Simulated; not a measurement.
# Si16S: the cost of one run

Method: DFT PBE, scalar-relativistic, plane waves, PAW.

4 further runs of the same task are left out: 1 that didn't finish, 3 set aside as unsound or not needed.

**1. The structure to begin with**

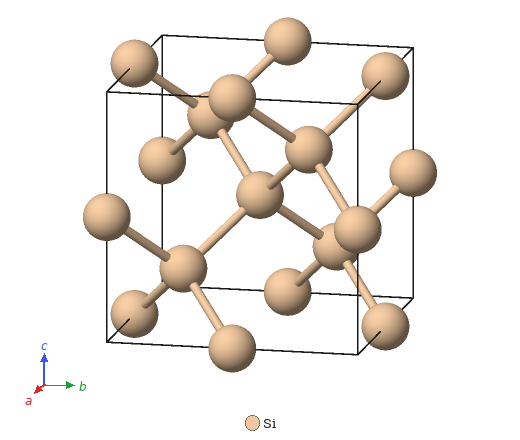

Start, viewed slightly off an axis; silicon light orange. The cell drawn here is the conventional one.

Structure file:

```
Si
1.0
     0.00000    2.73476    2.73476
     2.73476    0.00000    2.73476
     2.73476    2.73476    0.00000
Si
2
Cartesian
  2.7348 2.7348 2.7348
  4.1021 4.1021 4.1021
```

This cell was relaxed beforehand with the same method: volume 20.45 Å³/atom, gap on the mesh 0.62 eV.

**3. Setting up the map**

Atoms count from 1 in the order of the input.

S is moved over the surface cell; relaxed at each place: the height of the adsorbate's atoms; substrate rigid; the origin of the map has the adsorbate above Si13.

First coordinate, position of S17 along the first surface vector, from above Si13: 8 values from 0.000 to 0.875, periodic. Second coordinate, position of S17 along the second surface vector, from above Si13: 8 values from 0.000 to 0.875, periodic.

Relaxed at each point: the height of the adsorbate's atoms; substrate rigid. Points are written as (first, second).

The two vectors of the plane (Å): (3.868, 0.000, 0.000); (0.000, 3.868, 0.000).

(The set-up runs are not shown.)

**4. The run at (0/8, 1/8) of the map's two axes**

File input.yaml:

```yaml
crystal:
  lattice:
    - [7.7350714452, 0.0, 0.0]
    - [0.0, 7.7350714452, 0.0]
    - [0.0, 0.0, 19.6115149267]
  atoms:
    - { symbol: Si, position: [0.0, 0.25, 0.2039618059] }
    - { symbol: Si, position: [0.0, 0.75, 0.2039618059] }
    - { symbol: Si, position: [0.5, 0.25, 0.2039618059] }
    - { symbol: Si, position: [0.5, 0.75, 0.2039618059] }
    - { symbol: Si, position: [0.0, 0.0, 0.2736851482] }
    - { symbol: Si, position: [0.0, 0.5, 0.2736851482] }
    - { symbol: Si, position: [0.5, 0.0, 0.2736851482] }
    - { symbol: Si, position: [0.5, 0.5, 0.2736851482] }
    - { symbol: Si, position: [0.25, 0.0, 0.3452315363] }
    - { symbol: Si, position: [0.25, 0.5, 0.3452315363] }
    - { symbol: Si, position: [0.75, 0.0, 0.3452315363] }
    - { symbol: Si, position: [0.75, 0.5, 0.3452315363] }
    - { symbol: Si, position: [0.25, 0.25, 0.4136098082] }
    - { symbol: Si, position: [0.25, 0.75, 0.4136098082] }
    - { symbol: Si, position: [0.75, 0.25, 0.4136098082] }
    - { symbol: Si, position: [0.75, 0.75, 0.4136098082] }
    - { symbol: S, position: [0.25, 0.3125, 0.512739903], spin: 2.0 }
basis:
  ecutwfc: 420
kpoints:
  mp_grid: { grid: [4, 4, 1] }
hamiltonian:
  xc: pbe
  pseudopotentials: { kind: paw, paw: { folder: soft_1 } }
scf:
  occupations: { method: gaussian, width: 0.05 }
output:
  forces: true
  eigenvalues: true
  populations: true
magnetization:
  spin_polarized: true
relax:
  adjacent_minimum: "off"
  f_tol: 0.025
  max_steps: 16
  constraints:
    - { sites: [0, 1, 2, 3, 4, 5, 6, 7, 8, 9, 10, 11, 12, 13, 14, 15] }
    - { sites: [16], fix: xy }
efield:
  axis: 3
  dipole_correction: true
  ramp_width: 0.04
```

Run with:

```bash
dft run input.yaml --threads 4 --pin off --max-ram 12288MiB --backend cpu --events-out ev --progress --plain --runs-dir out
```

**Question.** How long does this run take on 4 threads of Arm Neoverse V1, shared host, and how much memory does it need?

About 2.3 min, with a peak of 2.1 GiB.
